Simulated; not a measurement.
# Monte Carlo for the magnet EuO

EuO in the cubic space group Fm3̄m, a = 5.144 Å. Exchange couplings were computed with PBE+U (a plane-wave cutoff of 420 eV and 10 × 10 × 10 k-points), with U = 6 eV on Eu f, in the ferromagnetic state. A classical Heisenberg model with these couplings (pairs out to 8.1 Å, 512 spins in a periodic cell) was then sampled by Monte Carlo. The order parameter is 1 when all spins follow the pattern of the state that the couplings come from.

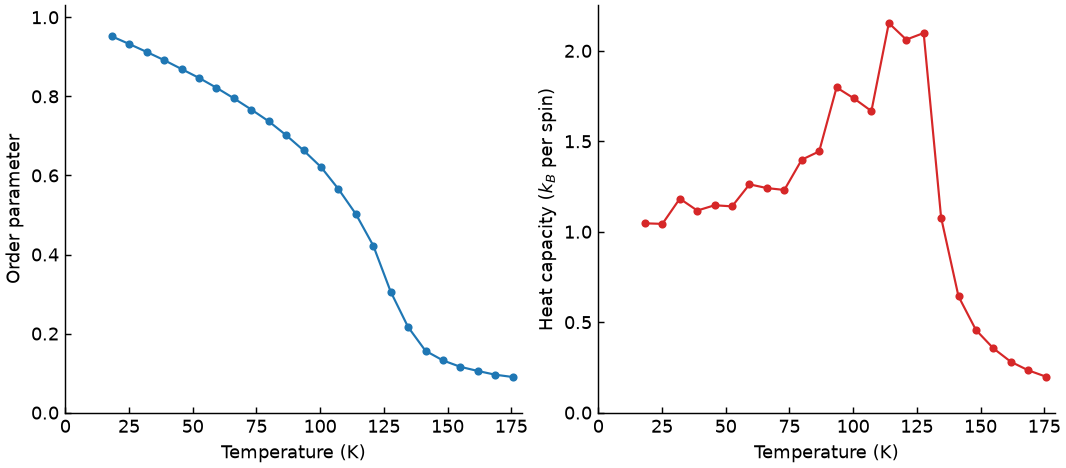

The heat capacity is highest at 114 K, where the order parameter also falls through one half. Mean-field theory with the same couplings gives 153 K, 34 % more: it leaves out fluctuations, and the small cell moves the peak down by a few per cent too. Above the transition the order parameter doesn't drop to zero, because the cell holds only 512 spins. The measured Curie temperature is about 69 K (arXiv:1611.07465); the peak computed here lies 65 % above it.

Measured cost: 75 s on 2 threads of Arm Neoverse V1, shared host (SCF, exchange couplings and bands, from a saved state, PBE+U, spin-polarised, EuO, 2 atoms, k-mesh 10×10×10, cutoff 420 eV). The earlier runs whose files it reads are not counted.
